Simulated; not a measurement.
# CH₆N₂SSn: inputs that go wrong

3 inputs were typed for CH₆N₂SSn. Each is run as it stands; the log then has to tell whether the result can be used.

Method: the settings change from run to run; program: unnamed code, Gaussian basis.

## (1) The geometry

An earlier PBE0-D4 in a triple-zeta def2 set relaxation fixed the geometry. Sn takes a core potential in def2 sets; no spin-orbit term is included.

11 atoms, charge 0, spin multiplicity 1.

Atoms are counted from 1 here; the program's logs count them from 0.

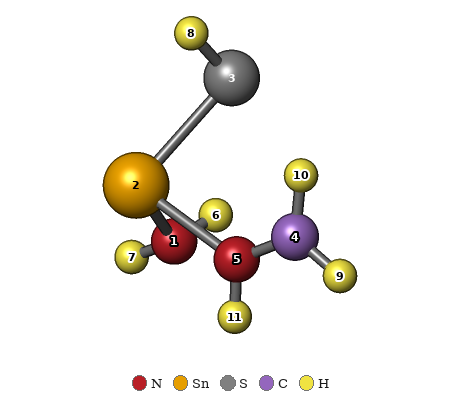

The geometry (nitrogen red, tin amber, sulfur grey, carbon purple, hydrogen yellow); atoms are numbered from 1 in the order of the file.

## (2) Input 1

Input file in.yaml:

```yaml
crystal:
  periodic: [false, false, false]
  atoms:
    - {symbol: N, position_ang: [-0.423555, 1.389827, 1.574377]}
    - {symbol: Sn, position_ang: [1.292883, 0.510121, 0.832858]}
    - {symbol: S, position_ang: [1.025763, 1.305792, -1.520899]}
    - {symbol: C, position_ang: [-0.527579, -1.693509, -0.886256]}
    - {symbol: N, position_ang: [-0.256623, -1.215086, 0.248111]}
    - {symbol: H, position_ang: [-0.940678, 1.990483, 0.944740]}
    - {symbol: H, position_ang: [-0.289697, 1.891674, 2.442434]}
    - {symbol: H, position_ang: [2.306688, 1.065244, -1.840031]}
    - {symbol: H, position_ang: [-1.320499, -2.425967, -1.044366]}
    - {symbol: H, position_ang: [0.043302, -1.337852, -1.743682]}
    - {symbol: H, position_ang: [-0.844504, -1.537629, 1.013212]}
basis:
  gaussian: {orbitals: def2-SVP}
hamiltonian: {xc: {name: wB97M-V}, dispersion: rvv10}
output: {forces: true}
```

Started as:

```sh
$ dft run in.yaml --threads 4 --pin off --events-out ev --progress --plain --max-ram 10444MiB
```

Output:

```text
Error: invalid value for `hamiltonian.dispersion`: this functional's text states its nonlocal part
```

It took 0.05 s on 4 threads of Arm Neoverse V1, shared host.

What is wrong: The program refused the input. The dispersion term doesn't go with the functional. Cure: leave the dispersion key out, since this functional holds its own nonlocal correlation.

## (3) Input 2

Input file in.yaml:

```yaml
crystal:
  periodic: [false, false, false]
  atoms:
    - {symbol: N, position_ang: [-0.367626, 1.321546, 1.725474]}
    - {symbol: Sn, position_ang: [1.147857, 0.699905, 0.871225]}
    - {symbol: S, position_ang: [0.802071, 1.266225, -1.437938]}
    - {symbol: C, position_ang: [-0.655617, -1.570884, -0.818257]}
    - {symbol: N, position_ang: [-0.291132, -1.259561, 0.129332]}
    - {symbol: H, position_ang: [-0.994379, 2.002462, 0.930071]}
    - {symbol: H, position_ang: [-0.293578, 1.900488, 2.343137]}
    - {symbol: H, position_ang: [2.308260, 1.294335, -1.788681]}
    - {symbol: H, position_ang: [-1.533972, -2.498137, -1.026136]}
    - {symbol: H, position_ang: [0.091183, -1.222140, -1.851071]}
    - {symbol: H, position_ang: [-0.921465, -1.563016, 0.997897]}
basis:
  gaussian: {orbitals: x2c-TZVPPall}
hamiltonian: {xc: {name: wB97X}}
relax: {f_tol: 0.0001, max_steps: 1}
output: {forces: true}
```

Launched as before.

Output:

```text
Functional definition: wB97X
  name "wB97X"
  cite "Chai & Head-Gordon, J. Chem. Phys. 128, 084106 (2008) doi:10.1063/1.2834918"
  cite "Becke, J. Chem. Phys. 107, 8554 (1997) doi:10.1063/1.475007"
  parameter omega = 0.3/bohr
  parameter cx = 0.157706
  parameter cx1 = 0.726479
  parameter cx2 = 1.04760
  parameter cx3 = -5.70635
  parameter cx4 = 13.2794
  parameter css1 = -4.33879
  parameter css2 = 18.2308
  parameter css3 = -31.7430
  parameter css4 = 17.2901
  parameter cos1 = 2.37031
  parameter cos2 = -11.3995
  parameter cos3 = 6.58405
  parameter cos4 = -3.78132
  # The coefficients of nought are those of the uniform gas.
  exchange = spin_sum(e_x_unif_sr(omega)*poly(b97_u_x, 1 - cx, cx1, cx2, cx3, cx4)) + cx*exact_x_sr(omega)
      + exact_x_lr(omega)
  correlation = spin_sum(e_c_pw_same_spin*poly(b97_u_same, 1, css1, css2, css3, css4))
      + integral(e_c_pw_opposite_spin*poly(b97_u_opposite, 1, cos1, cos2, cos3, cos4))
1784 factors; their error is unknown
388 factors; integrals over basis functions are off by at most 1.9e-6 eV
mean field evaluation 1: about -183048.8395 eV, gradient 7.2e1 eV
mean field evaluation 2: about -183047.5038 eV, gradient 7.6e1 eV
mean field evaluation 4: about -183058.7101 eV, gradient 3.0e0 eV
mean field evaluation 8: about -183058.7329 eV, gradient 1.1e-1 eV
mean field evaluation 16: about -183059.0010 eV, gradient 1.0e-3 eV
mean field -183059.00099935 eV, -6727.2942048786 hartree, gradient 4.8e-5 eV, S^2 0.000000; 0 other end points of the search recorded, 0 dependent functions left out
the calculation of the forces begins
reference -183059.00096419 eV, -6727.2942035865 hartree; 46, 46 occupied and 233, 233 virtual orbitals, 1784 factors
relax step   1: F+E_penalty+E_count = -183059.00099935 eV  Δ(F+E_penalty+E_count) = +0.000e0 eV  max|allowed force component| = 2.658e1 eV/Å  Δτ_max = 0.0000 Å  (36 SCF iters, accepted)
Error: geometry relaxation did not converge after 1 steps: max|allowed force component| = 2.66e1 eV/Å (threshold 1.0e-4). Raise `relax.max_steps` over both its present limit and 1, loosen `relax.f_tol`, or start from a geometry closer to equilibrium. Where this run's directory can be resumed (`checkpoint.write`), a resume goes on for up to `relax.max_steps` more
```

Run time: 20 s. Hardware: 4 threads of Arm Neoverse V1, shared host; peak memory 1.4 GiB.

**Diagnosis.** It stopped unconverged. The relaxation is allowed too few steps for its threshold. The start was also shaken off the relaxed geometry, so there is far to go. To mend it, raise relax.max_steps.

## (4) Input 3

Input file in.yaml:

```yaml
crystal:
  periodic: [false, false, false]
  atoms:
    - {symbol: N, position_ang: [-0.406613, 1.334234, 1.511402]}
    - {symbol: Sn, position_ang: [1.241168, 0.489716, 0.799543]}
    - {symbol: S, position_ang: [0.984732, 1.253561, -1.460063]}
    - {symbol: C, position_ang: [-0.506476, -1.625768, -0.850805]}
    - {symbol: N, position_ang: [-0.246358, -1.166482, 0.238187]}
    - {symbol: H, position_ang: [-0.903051, 1.910864, 0.906950]}
    - {symbol: H, position_ang: [-0.278109, 1.816007, 2.344737]}
    - {symbol: H, position_ang: [2.214420, 1.022634, -1.766430]}
    - {symbol: H, position_ang: [-1.267679, -2.328928, -1.002591]}
    - {symbol: H, position_ang: [0.041570, -1.284338, -1.673935]}
    - {symbol: H, position_ang: [-0.810724, -1.476124, 0.972684]}
basis:
  gaussian: {orbitals: def2-SVPD}
total_charge: -1
magnetization: {spin_polarized: true, initial_magnetization: 1}
hamiltonian: {xc: {name: HF}}
correlation: {method: mp2, frozen_orbitals: {N: 9}}
```

Launched as before.

Output:

```text
Functional definition: HF
  name "HF"
  cite "Fock, Z. Phys. 61, 126 (1930) doi:10.1007/BF01340294"
  parent pbe
  exchange = exact_x
  correlation = 0
Error: "frozen_orbitals" has no count for Sn
```

It took 0.05 s on 4 threads of Arm Neoverse V1, shared host.

Diagnosis: The program refused the input. Frozen orbitals are typed for one element alone, and the program wants a count for each. It also asks for charge -1 and multiplicity 2, another species or state than the molecule above. Its coordinates are also moved off the relaxed structure. Cure: leave frozen_orbitals out, or give every element a count that its core really has, and set charge and spin to those of the species named.

## (5) How the tries ended

| input | level | ended | cause | time |
| --- | --- | --- | --- | --- |
| 1 | wB97M-V/def2-SVP | refused | the dispersion term doesn't go with the functional | 0.05 s |
| 2 | wB97X/x2c-TZVPPall | not converged | the relaxation is allowed too few steps for its threshold | 20 s |
| 3 | MP2/def2-SVPD | refused | frozen orbitals are typed for one element alone, and the program wants a count for each | 0.05 s |

2 refused, 1 not converged. A refusal costs next to no computing time.
